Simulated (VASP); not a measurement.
# A vacancy on the Si site in a supercell of SiC (Moissanite 3C), part 5 of 17

How easily does a vacancy on the Si site form in SiC (Moissanite 3C)? The host is relaxed first, then a supercell is run with and without the defect. The start is a cell from a database of measured crystal structures.

VASP 6.6.1, plane waves and PAW; the level of theory is named at each step.

So far. Step 6 (Reference C): The run ended after 3 ionic steps, 0.001 eV below its first step, once forces and stress met EDIFFG = -0.02. Step 6 (Reference C): Energy at zero smearing: -18.19754 eV.

## (7) The defect cell

This step: PBE, spin-polarised, with small moments to start from; plane waves and PAW (Si, C) (VASP 6.6.1).

System of this step: Moissanite 3C. The cell holds 71 atoms: 35 Si and 36 C. Cell: a = 9.292 Å, b = 9.292 Å, c = 12.389 Å, α = 60.0°, β = 60.0°, γ = 60.0°. It derives from SiC (Moissanite 3C). Nearest the centre at fractional (0.000, 0.000, 0.000): C68 at 1.85 Å, C71 at 1.87 Å, C63 at 1.87 Å, C47 at 1.97 Å, Si3 at 3.05 Å, Si20 at 3.06 Å, Si8 at 3.06 Å, Si4 at 3.07 Å. The cell carries charge −1.

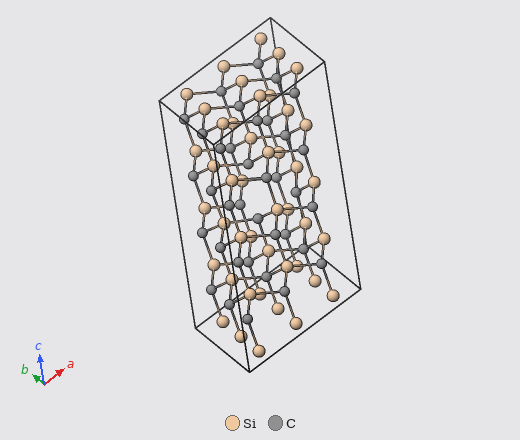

The cell of this step (silicon light orange, carbon grey). Some periodic images of atoms are drawn too.

Atoms within 3.3 Å of the defect's centre start slightly displaced, with symmetry off, so that a distortion can develop. The atoms relax at the host's fixed cell.

This cell carries charge -1, set by NELECT and balanced by a uniform background.

File INCAR:

```
SYSTEM = Si35C36
PREC = Normal
ENCUT = 400
EDIFF = 1E-05
NELM = 120
ISMEAR = 0
SIGMA = 0.05
LREAL = Auto
ALGO = Fast
GGA = PE
NELECT = 285
NBANDS = 192
ISPIN = 2
MAGMOM = 0 0 0 0 0 0 0 0 0 0 0 0 0 0 0 0 0 0 0 0 0 0 0 0 0 0 0 0 0 0 0 0 0 0 0 0 0 0 0 0 0 0 0 0 0 0 0.6 0 0 0 0 0 0 0 0 0 0 0 0 0 0 0 0.6 0 0 0 0 0.6 0 0 0.6
LORBIT = 11
LWAVE = True
LCHARG = .TRUE.
LASPH = .TRUE.
IBRION = 2
NSW = 50
ISIF = 2
EDIFFG = -0.03
POTIM = 0.4
MAXMIX = 40
ISYM = 0
```

File POSCAR:

```
Si35C36
1.0
    0.0000000000      6.5701792017      6.5701792017
    6.5701792017      0.0000000000      6.5701792017
    8.7602389356      8.7602389356      0.0000000000
Si C
35 36
Direct
    0.0008734600      0.0020507600      0.2488925000
    0.0000000000      0.0000000000      0.5000000000
    0.9975784800      0.9992082000      0.7550594800
    0.0015604000      0.3319616300      0.9966952600
    0.0000000000      0.3333333300      0.2500000000
    0.0000000000      0.3333333300      0.5000000000
    0.0011468800      0.3315995500      0.7527099900
    0.9961641500      0.6721075400      0.0005988900
    0.9964545300      0.6668172500      0.2529810500
    0.0000000000      0.6666666700      0.5000000000
    0.0000000000      0.6666666700      0.7500000000
    0.3333999700      0.0015560300      0.0006851400
    0.3333333300      0.0000000000      0.2500000000
    0.3333333300      0.0000000000      0.5000000000
    0.3326481700      0.0018926900      0.7531895200
    0.3333333300      0.3333333300      0.0000000000
    0.3333333300      0.3333333300      0.2500000000
    0.3333333300      0.3333333300      0.5000000000
    0.3333333300      0.3333333300      0.7500000000
    0.3275301500      0.6694484600      0.0002973000
    0.3333333300      0.6666666700      0.2500000000
    0.3333333300      0.6666666700      0.5000000000
    0.3333333300      0.6666666700      0.7500000000
    0.6733770400      0.9964113900      0.9951453900
    0.6671236000      0.0078625300      0.2475412400
    0.6666666700      0.0000000000      0.5000000000
    0.6666666700      0.0000000000      0.7500000000
    0.6647591500      0.3302585800      0.0001376500
    0.6666666700      0.3333333300      0.2500000000
    0.6666666700      0.3333333300      0.5000000000
    0.6666666700      0.3333333300      0.7500000000
    0.6666666700      0.6666666700      0.0000000000
    0.6666666700      0.6666666700      0.2500000000
    0.6666666700      0.6666666700      0.5000000000
    0.6666666700      0.6666666700      0.7500000000
    0.2500000000      0.2500000000      0.1875000000
    0.2500000000      0.2500000000      0.4375000000
    0.2500000000      0.2500000000      0.6875000000
    0.2500000000      0.2500000000      0.9375000000
    0.2500000000      0.5833333300      0.1875000000
    0.2500000000      0.5833333300      0.4375000000
    0.2500000000      0.5833333300      0.6875000000
    0.2500000000      0.5833333300      0.9375000000
    0.2500000000      0.9166666700      0.1875000000
    0.2500000000      0.9166666700      0.4375000000
    0.2500000000      0.9166666700      0.6875000000
    0.2589805900      0.9092368100      0.9349722600
    0.5833333300      0.2500000000      0.1875000000
    0.5833333300      0.2500000000      0.4375000000
    0.5833333300      0.2500000000      0.6875000000
    0.5833333300      0.2500000000      0.9375000000
    0.5833333300      0.5833333300      0.1875000000
    0.5833333300      0.5833333300      0.4375000000
    0.5833333300      0.5833333300      0.6875000000
    0.5833333300      0.5833333300      0.9375000000
    0.5833333300      0.9166666700      0.1875000000
    0.5833333300      0.9166666700      0.4375000000
    0.5833333300      0.9166666700      0.6875000000
    0.5833333300      0.9166666700      0.9375000000
    0.9166666700      0.2500000000      0.1875000000
    0.9166666700      0.2500000000      0.4375000000
    0.9166666700      0.2500000000      0.6875000000
    0.9217282000      0.2465432400      0.9384605000
    0.9166666700      0.5833333300      0.1875000000
    0.9166666700      0.5833333300      0.4375000000
    0.9166666700      0.5833333300      0.6875000000
    0.9166666700      0.5833333300      0.9375000000
    0.9160676400      0.9205959700      0.1824523400
    0.9166666700      0.9166666700      0.4375000000
    0.9166666700      0.9166666700      0.6875000000
    0.9198342500      0.9099046900      0.9430363000
```

File KPOINTS:

```
Automatic mesh
0
Gamma
2 2 1
0 0 0
```

The projector-augmented-wave data sets are Si and C (PBE family, release 64).

The run is started by

```console
> export OMP_NUM_THREADS=5
> mpirun -np 1 vasp_std
```

The log of the run:

```text
[banner, memory and clock lines left out]
running    1 mpi-ranks, on    1 nodes
 distrk:  each k-point on    1 cores,    1 groups
 distr:  one band on    1 cores,    1 groups
 Offloading initialized ...    1 GPUs detected
 POSCAR found type information on POSCAR SiC
 POSCAR found :  2 types and      71 ions
 LDA part: xc-table for (Slater+PW92), standard interpolation
 POSCAR, INCAR and KPOINTS ok, starting setup
 FFT: planning ... GRIDC
 FFT: planning ... GRID_SOFT
 FFT: planning ... GRID
 WAVECAR not read
 entering main loop
       N       E                     dE             d eps       ncg     rms          rms(c)
DAV:   1     0.744389639698E+03    0.74439E+03   -0.11065E+05  3096   0.109E+03
DAV:   2    -0.494527502230E+03   -0.12389E+04   -0.11730E+04  3784   0.218E+02
DAV:   3    -0.579738962197E+03   -0.85211E+02   -0.84246E+02  3728   0.555E+01
DAV:   4    -0.581734192838E+03   -0.19952E+01   -0.19865E+01  3744   0.911E+00
DAV:   5    -0.581793323822E+03   -0.59131E-01   -0.59039E-01  3672   0.152E+00BRMIX: very serious problems
 the old and the new charge density differ
 old charge density:   284.00000 new  284.99999
    0.509E+01
RMM:   6    -0.519163792614E+03    0.62630E+02   -0.17540E+02  3072   0.205E+01    0.237E+01
RMM:   7    -0.520527928804E+03   -0.13641E+01   -0.74666E+01  3072   0.143E+01    0.115E+01
RMM:   8    -0.519668219636E+03    0.85971E+00   -0.56624E+00  3073   0.484E+00    0.671E+00
RMM:   9    -0.519568426250E+03    0.99793E-01   -0.36300E+00  3072   0.334E+00    0.267E+00
RMM:  10    -0.519405642687E+03    0.16278E+00   -0.37018E-01  3080   0.136E+00    0.128E+00
RMM:  11    -0.519364861686E+03    0.40781E-01   -0.24514E-01  3077   0.796E-01    0.399E-01
RMM:  12    -0.519370625095E+03   -0.57634E-02   -0.53409E-02  3209   0.414E-01    0.315E-01
RMM:  13    -0.519371426008E+03   -0.80091E-03   -0.55349E-03  3124   0.162E-01    0.119E-01
RMM:  14    -0.519371596167E+03   -0.17016E-03   -0.14890E-03  3117   0.800E-02    0.572E-02
RMM:  15    -0.519371656669E+03   -0.60502E-04   -0.42043E-04  3170   0.395E-02    0.350E-02
RMM:  16    -0.519371680350E+03   -0.23680E-04   -0.11805E-04  2911   0.199E-02    0.202E-02
RMM:  17    -0.519371692045E+03   -0.11695E-04   -0.47877E-05  2285   0.118E-02    0.125E-02
RMM:  18    -0.519371697630E+03   -0.55855E-05   -0.23200E-05  2051   0.790E-03
   1 F= -.51937170E+03 E0= -.51936785E+03  d E =-.519372E+03  mag=     1.5005
 curvature:   0.00 expect dE= 0.000E+00 dE for cont linesearch  0.000E+00
 trial: gam= 0.00000 g(F)=  0.172E+01 g(S)=  0.000E+00 ort = 0.000E+00 (trialstep = 0.100E+01)
 search vector abs. value=  0.172E+01
 bond charge predicted
       N       E                     dE             d eps       ncg     rms          rms(c)
DAV:   1    -0.520001564863E+03   -0.62987E+00   -0.83685E+01  3344   0.197E+01    0.287E+00
RMM:   2    -0.520093568796E+03   -0.92004E-01   -0.20244E+00  3072   0.315E+00    0.145E+00
RMM:   3    -0.520078690996E+03    0.14878E-01   -0.31609E-01  3072   0.124E+00    0.837E-01
RMM:   4    -0.520075587148E+03    0.31038E-02   -0.99416E-02  3100   0.613E-01    0.415E-01
RMM:   5    -0.520078250737E+03   -0.26636E-02   -0.24281E-02  3189   0.300E-01    0.221E-01
RMM:   6    -0.520078760756E+03   -0.51002E-03   -0.53776E-03  3162   0.146E-01    0.137E-01
RMM:   7    -0.520079072449E+03   -0.31169E-03   -0.27343E-03  3081   0.934E-02    0.642E-02
RMM:   8    -0.520079123786E+03   -0.51337E-04   -0.63760E-04  3210   0.465E-02    0.463E-02
RMM:   9    -0.520079221727E+03   -0.97941E-04   -0.48206E-04  3085   0.370E-02    0.371E-02
RMM:  10    -0.520079316093E+03   -0.94366E-04   -0.36977E-04  3081   0.309E-02    0.348E-02
RMM:  11    -0.520079364494E+03   -0.48401E-04   -0.11830E-04  2792   0.178E-02    0.357E-02
RMM:  12    -0.520079290971E+03    0.73523E-04   -0.10880E-04  2660   0.172E-02    0.401E-02
RMM:  13    -0.520079477778E+03   -0.18681E-03   -0.89544E-04  3769   0.446E-02    0.296E-02
RMM:  14    -0.520079718245E+03   -0.24047E-03   -0.20871E-03  4359   0.690E-02    0.287E-02
RMM:  15    -0.520079887112E+03   -0.16887E-03   -0.93660E-04  3911   0.459E-02    0.272E-02
RMM:  16    -0.520079850844E+03    0.36268E-04   -0.74277E-05  2569   0.165E-02    0.303E-02
RMM:  17    -0.520079907727E+03   -0.56883E-04   -0.95741E-05  2778   0.156E-02    0.266E-02
RMM:  18    -0.520080088965E+03   -0.18124E-03   -0.14670E-03  4211   0.581E-02    0.247E-02
RMM:  19    -0.520080178190E+03   -0.89225E-04   -0.35079E-04  3359   0.286E-02    0.218E-02
RMM:  20    -0.520080236405E+03   -0.58215E-04   -0.21657E-04  3209   0.233E-02    0.190E-02
RMM:  21    -0.520080298287E+03   -0.61882E-04   -0.39422E-04  3456   0.306E-02    0.148E-02
RMM:  22    -0.520080316966E+03   -0.18679E-04   -0.57081E-05  2512   0.132E-02    0.111E-02
RMM:  23    -0.520080344979E+03   -0.28013E-04   -0.68699E-04  3750   0.400E-02    0.108E-02
RMM:  24    -0.520080349160E+03   -0.41815E-05   -0.10631E-05  1950   0.743E-03
   2 F= -.52008035E+03 E0= -.52007842E+03  d E =-.708652E+00  mag=     1.5000
[... from here on, the cycles between the ionic steps are left out ...]
   3 F= -.52010561E+03 E0= -.52010369E+03  d E =-.733911E+00  mag=     1.5001
   4 F= -.52029073E+03 E0= -.52028965E+03  d E =-.185122E+00  mag=     1.5007
   5 F= -.52031336E+03 E0= -.52031251E+03  d E =-.207753E+00  mag=     1.5000
   6 F= -.52040245E+03 E0= -.52040133E+03  d E =-.890887E-01  mag=     1.5000
   7 F= -.52040299E+03 E0= -.52040176E+03  d E =-.896250E-01  mag=     1.4998
   8 F= -.52042505E+03 E0= -.52042323E+03  d E =-.220613E-01  mag=     1.5001
   9 F= -.52042506E+03 E0= -.52042322E+03  d E =-.220727E-01  mag=     1.5000
  10 F= -.52042980E+03 E0= -.52042798E+03  d E =-.474404E-02  mag=     1.5002
  11 F= -.52042983E+03 E0= -.52042809E+03  d E =-.477270E-02  mag=     1.5001
  12 F= -.52043088E+03 E0= -.52042921E+03  d E =-.104814E-02  mag=     1.5000
  13 F= -.52043088E+03 E0= -.52042921E+03  d E =-.104747E-02  mag=     1.5001
 curvature:  -0.66 expect dE=-0.463E-03 dE for cont linesearch -0.177E-06
 trial: gam= 0.35087 g(F)=  0.701E-03 g(S)=  0.000E+00 ort = 0.259E-04 (trialstep = 0.107E+01)
 search vector abs. value=  0.103E-02
 bond charge predicted
       N       E                     dE             d eps       ncg     rms          rms(c)
DAV:   1    -0.520431318451E+03   -0.43914E-03   -0.51612E-02  3240   0.535E-01    0.599E-02
RMM:   2    -0.520431359278E+03   -0.40827E-04   -0.88083E-04  3072   0.659E-02    0.284E-02
RMM:   3    -0.520431347213E+03    0.12065E-04   -0.22489E-04  3076   0.311E-02    0.201E-02
RMM:   4    -0.520431357526E+03   -0.10313E-04   -0.10684E-04  2969   0.195E-02    0.942E-03
RMM:   5    -0.520431359287E+03   -0.17606E-05   -0.15551E-05  1991   0.790E-03
  14 F= -.52043136E+03 E0= -.52042970E+03  d E =-.479979E-03  mag=     1.5001
 trial-energy change:   -0.000480  1 .order   -0.000476   -0.000757   -0.000194
 step:   1.4333(harm=  1.4333)  dis= 0.00163  next Energy=  -520.431388 (dE=-0.509E-03)
 reached required accuracy - stopping structural energy minimisation
 writing wavefunctions
```

Run time: 29 min. Hardware: 1 × NVIDIA H100 80GB HBM3, 81559 MiB with 1 MPI rank of AMD EPYC 7R13 (Zen 3), card shared with another run, shared host; peak memory 2.2 GiB.

From OUTCAR (step 7):

```text
NELECT = 285

 ion  position               nearest neighbor table
   1  0.001  0.002  0.249-  60 1.88  44 1.89  69 1.91  68 1.93   5 3.08  12 3.08  25 3.08  13 3.09
                            29 3.09   4 3.10   2 3.10  21 3.10  26 3.11   9 3.11  10 3.11
   2  0.000  0.000  0.500-  69 1.90  61 1.90  45 1.90  70 1.90  26 3.10  30 3.10   6 3.10  10 3.10
                            14 3.10  22 3.10  11 3.10  13 3.10  27 3.10   5 3.10   1 3.10   3 3.15
   3  0.998  0.999  0.755-  71 1.90  62 1.90  46 1.92  70 1.92  24 2.99   8 3.04  31 3.09   7 3.09
                            27 3.10  23 3.11  11 3.11  15 3.11   6 3.13  14 3.14   2 3.15
   4  0.002  0.332  0.997-  63 1.84  39 1.89  67 1.91  60 1.93   7 3.03  19 3.07  12 3.08  11 3.08
                             1 3.10  16 3.11  32 3.11  28 3.12  29 3.13   5 3.14
   5  0.000  0.333  0.250-  60 1.90  36 1.90  64 1.90  61 1.90   1 3.08  17 3.10  29 3.10  13 3.10
                            16 3.10  30 3.10   2 3.10   6 3.10  33 3.10   9 3.10   8 3.12   4 3.14
   6  0.000  0.333  0.500-  61 1.90  37 1.90  65 1.90  62 1.90   9 3.08   2 3.10  14 3.10  18 3.10
                            30 3.10  17 3.10  31 3.10   5 3.10  34 3.10  10 3.10   7 3.13   3 3.13
   7  0.001  0.332  0.753-  63 1.88  38 1.89  66 1.91  62 1.92   4 3.03  15 3.07  19 3.08   3 3.09
                            11 3.09  28 3.10  18 3.11  35 3.11  31 3.12  10 3.12   6 3.13
   8  0.996  0.672  0.001-  71 1.80  64 1.89  67 1.92  43 1.93  24 3.01   3 3.04  20 3.06  33 3.08
                            32 3.09   9 3.10  11 3.11  23 3.12   5 3.12  16 3.14
   9  0.996  0.667  0.253-  65 1.87  64 1.90  40 1.92  68 1.93  34 3.06  10 3.08   6 3.08  33 3.08
                             5 3.10  20 3.10   8 3.10   1 3.11  21 3.11  17 3.11  25 3.12
  10  0.000  0.667  0.500-  69 1.90  66 1.90  41 1.90  65 1.90   9 3.08   2 3.10  22 3.10  26 3.10
                            34 3.10  21 3.10  35 3.10  11 3.10  18 3.10   6 3.10   1 3.11   7 3.12
  11  0.000  0.667  0.750-  70 1.90  67 1.90  42 1.90  66 1.90   4 3.08   7 3.09  27 3.10  35 3.10
                            23 3.10  32 3.10   2 3.10  22 3.10  10 3.10  19 3.10   3 3.11   8 3.11
  12  0.333  0.002  0.001-  39 1.88  44 1.89  59 1.90  47 1.93  15 3.07   4 3.08  16 3.08  13 3.08
                             1 3.08  19 3.09  21 3.10  27 3.10  24 3.10  32 3.10  20 3.12
  13  0.333  0.000  0.250-  44 1.90  36 1.90  56 1.90  45 1.90  12 3.08   1 3.09  17 3.10  21 3.10
[...]
70  0.917  0.917  0.688-  11 1.90  27 1.90   2 1.90   3 1.92
  71  0.920  0.910  0.943-   8 1.80  24 1.87   3 1.90

   k-points           NKPTS =      4   k-points in BZ     NKDIM =      4   number of bands    NBANDS=    192

 E-fermi :   8.6303

 spin component 1
 k-point     1 :       0.0000    0.0000    0.0000
  band No.  band energies     occupation
    ...
    139       7.4113      1.00000
    140       7.4954      1.00000
    141       7.5079      1.00000
    142       8.0773      1.00000
    143       8.5852      0.89913
    144       8.7924      0.00000
    145      10.2912      0.00000
    146      10.3542      0.00000
    147      10.3581      0.00000
    148      10.4048      0.00000
    ...

 k-point     2 :       0.5000    0.0000    0.0000
  band No.  band energies     occupation
    ...
    140       7.2761      1.00000
    141       7.2931      1.00000
    142       7.9904      1.00000
    143       8.2725      1.00000
    144       8.5226      0.99884
    145       9.1481      0.00000
    146      10.3608      0.00000
    147      10.6133      0.00000
    148      11.2676      0.00000
    149      11.2944      0.00000
    ...

  Total        9.4794551      8.0283505      6.9595162      2.8504473     -0.9243949      0.1605018
  in kB       20.0813812     17.0073453     14.7431150      6.0384187     -1.9582483      0.3400087
  external PRESSURE =      17.2772805 kB  Pullay stress =       0.0000000 kB

 POSITION                                       TOTAL-FORCE (eV/Angst)
 -----------------------------------------------------------------------------------
      2.17833      2.17590      0.00970        -0.000768     -0.006200      0.006089
      4.37916      4.37957      0.00196        -0.003091     -0.006516     -0.000184
     13.15578     13.15586     13.13714         0.003295     -0.001232     -0.001680
     10.93551     15.32909      8.74602         0.000919     -0.001218      0.001998
      4.38038      8.75780      8.76107         0.000590     -0.005960     -0.003514
      6.57384     10.95662      8.75468         0.001205      0.000387     -0.003737
      8.76517     13.15230      8.74878        -0.011668     -0.000455     -0.000873
      4.39276      6.57071     10.96072         0.001984      0.006719      0.000994
      6.56978      8.75145     10.95538        -0.009671      0.009809     -0.012270
      8.76025     10.94187     10.95559        -0.002667     -0.000907      0.002075
     10.95472     13.14079     10.94420        -0.004372     -0.002545      0.006195
      0.00667      2.17853      2.17930         0.001461     -0.006219      0.003447
      2.18883      4.38021      2.19151        -0.001752      0.000053     -0.001674
     10.95674      6.57259      8.75513        -0.001242      0.000865      0.000580
     13.14516      8.76169      8.75643         0.009378     -0.011734     -0.003544
     10.94905     10.95154      4.38078         0.001664     -0.004292      0.000674
      4.38071      4.37982      4.38125        -0.002934      0.008645      0.008646
      6.57146      6.57095      4.37989        -0.003454      0.002775     -0.000690
      8.76141      8.76286      4.37464         0.002125      0.001554     -0.001115
      4.39255      2.17824      6.56156         0.002310     -0.002926      0.003296
      6.56936      4.37406      6.57245        -0.010253      0.000221      0.005212
      8.76205      6.57041      6.56909         0.002525     -0.002335     -0.001061
     10.95693      8.76266      6.56869        -0.000583      0.008336     -0.007779
      0.00408      4.39940      4.39768         0.008975     -0.000496     -0.003860
[...]
-----------------------------------------------------------------------------------
    total drift:                               -0.017912     -0.049437     -0.018294

  FREE ENERGIE OF THE ION-ELECTRON SYSTEM (eV)
  ---------------------------------------------------
  free  energy   TOTEN  =      -520.4313592870 eV

  energy  without entropy=     -520.4280340596  energy(sigma->0) =     -520.42969667

 magnetization (x)
# of ion       s       p       d       tot
------------------------------------------
    1       -0.002  -0.005   0.000  -0.007
    2        0.000   0.004   0.000   0.004
    3       -0.001  -0.001   0.000  -0.002
    4       -0.001  -0.001   0.000  -0.002
    5       -0.000  -0.000   0.000  -0.001
    6        0.000   0.002   0.000   0.003
    7       -0.001  -0.001   0.000  -0.002
    8       -0.001  -0.001   0.000  -0.003
    9       -0.002  -0.004   0.000  -0.006
   10        0.000   0.001   0.000   0.001
   11       -0.000  -0.001   0.000  -0.001
   12        0.001   0.002   0.000   0.002
   13       -0.000  -0.000   0.000  -0.001
   14        0.000   0.002   0.000   0.003
   15        0.001   0.002   0.000   0.002
   16       -0.000  -0.000   0.000  -0.000
   17       -0.000  -0.000   0.000  -0.000
   18       -0.000  -0.000   0.000  -0.000
   19       -0.000  -0.000   0.000  -0.000
   20        0.000   0.002   0.000   0.002
   21       -0.000   0.000   0.000  -0.000
   22       -0.000   0.000   0.000   0.000
   23       -0.000  -0.000   0.000  -0.000
[...]
--------------------------------------------------
tot          0.047   0.724   0.000   0.771

[... 4 parts as in an earlier step ...]

[... 10 further parts left out ...]
```

(Part 5 of 17 ends here.)

[Lines on the potential files, build, host, timing and source positions are cut from VASP's logs without a mark.]

[Logs are printed without paths, hosts, clocks, repeated set-up lines and the standing remarks that a program may print on its own settings, such as how far it seeks lower states.]

[Hosts, paths, dates, database ids (printed as entryN), source tags and the programs' standing remarks are cut or masked in the printed files.]

[Runs that stopped without an error message from VASP are left out.]

[In band tables of VASP the shares of atoms and orbitals are scaled to a sum of 1 inside the atoms' spheres.]
